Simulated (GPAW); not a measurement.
MgSe (P6_3mc), treated twice.

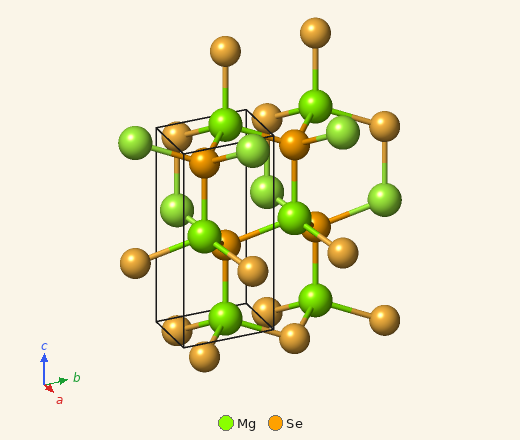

The structure (magnesium green, selenium orange). 1×2×1 cells are drawn. Some periodic images of atoms are drawn too.

The structure is hexagonal, space group P6_3mc (No. 186). Conventional cell: a = 4.221 Å, b = 4.221 Å, c = 6.817 Å, α = 90.00°, β = 90.00°, γ = 120.00°. Nearest to Mg lie 4 Se at 2.57 to 2.58 Å. Se has 4 Mg at 2.57 to 2.58 Å nearest. Farther neighbours and most contacts between anions are not listed.

```
Mg Se
1.0
     4.22147    0.00000    0.00000
    -2.11073    3.65590    0.00000
     0.00000    0.00000    6.81672
Mg Se
2 2
Cartesian
  2.1107 1.2186 3.3969
  0.0000 2.4373 6.8052
  2.1107 1.2186 5.9761
  0.0000 2.4373 2.5678
```

The cell and positions are those that the Materials Project relaxed with its own functionals (PBE, PBE+U or r2SCAN), kept fixed. This is not the form that MgSe usually takes at ambient conditions.

The first (GPAW, G0W0 on LDA, PAW, 3×3×2 mesh, 111 bands, screening to 60 eV, Godby-Needs plasmon pole) moved the gap on the mesh from 2.40 eV to 3.74 eV.

Question: What gap does the second give (GPAW, one-shot Hartree-Fock on LDA, PAW, 3×3×2 mesh, static)?

9.22 eV, that is +5.48 eV from the first. Without screening, exchange opens the gap far too much.

The 3×3×2 mesh is coarse for this cell, which bears on the long-range parts of exchange and screening.

Measured cost of this study's runs, whether or not they are used above (GPAW, MgSe, 4 atoms, cutoff 450 eV), all on 4 MPI ranks of Arm Neoverse V1, shared host:

| run | level | k-mesh | bands | screening cutoff | frequencies | wall time |
| --- | --- | --- | --- | --- | --- | --- |
| SCF | LDA | 6×6×4 | – | – | – | 8.9 s |
| states at fixed density | LDA | 3×3×2 | 248 | – | – | 27 s |
| G0W0 | LDA | 3×3×2 | 111 | 60 eV | plasmon pole | 14 s |
| hybrid levels | Hartree-Fock on LDA | 3×3×2 | – | – | – | 2.8 s |

Each time is that of one step. Some steps read the files of earlier runs, which need not all be listed here.

[Paths, hosts, dates, memory and timing lines, banners, echoed tables and standing remarks are left out of the program output.]

[Logs are printed without paths, hosts, clocks, repeated set-up lines and the standing remarks that a program may print on its own settings, such as how far it seeks lower states.]

[Runs of the session that timed out or met a known fault of the program may be left out.]

[Hosts, paths, dates, database ids (printed as entryN), source tags and the programs' standing remarks are cut or masked in the printed files.]
